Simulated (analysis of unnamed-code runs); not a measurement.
# V_F in NaF: formation energy and charge states

An F vacancy (V_F) in NaF (Fm3̄m), in a supercell of 54 atoms, by PBEsol. Zero on the horizontal axis is the valence edge.

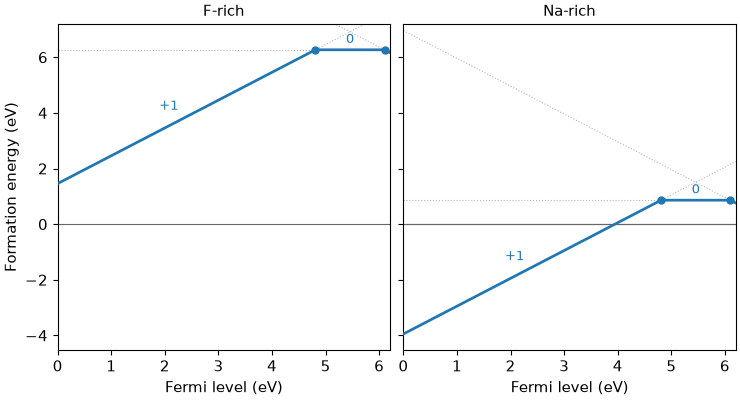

From the valence edge to the conduction edge the lowest charge state goes +1 → 0 → −1. The transition levels are ε(+1/0) = 4.81 eV and ε(0/−1) = 6.10 eV above the valence edge. ε(0/−1) lies so close to a band edge that a cell of 54 atoms can't tell it from a shallow level. Going from F-rich to Na-rich conditions lowers all formation energies by 5.41 eV and leaves the transition levels where they are. Dotted lines continue the other charge states. Under Na-rich conditions the energy falls below zero for some positions of the Fermi level, where the crystal would take up the defect by itself. Each limit is set by that element alone; where another compound of these elements is stable, the true range is narrower. Charge states from +1 to −1 were run. Charged states carry corrections for the periodic images and the potential's zero, of up to 0.46 eV. The gap of 6.20 eV is that of PBEsol, which is as a rule too small; with a hybrid functional levels can move by an eV or more too.

Unless a measurement is named, the values are calculated.

Measured cost of this study's runs, whether or not they are used above (relaxation of atoms, Na27F26, 53 atoms, k-mesh 1×1×1, cutoff 420 eV), all on 4 threads of Arm Neoverse N1, shared host:

| level | charge | wall time |
| --- | --- | --- |
| PBEsol | -1 | 54 s |
| PBEsol, spin-polarised | 0 | 1.8 min |
| PBEsol | +1 | 54 s |
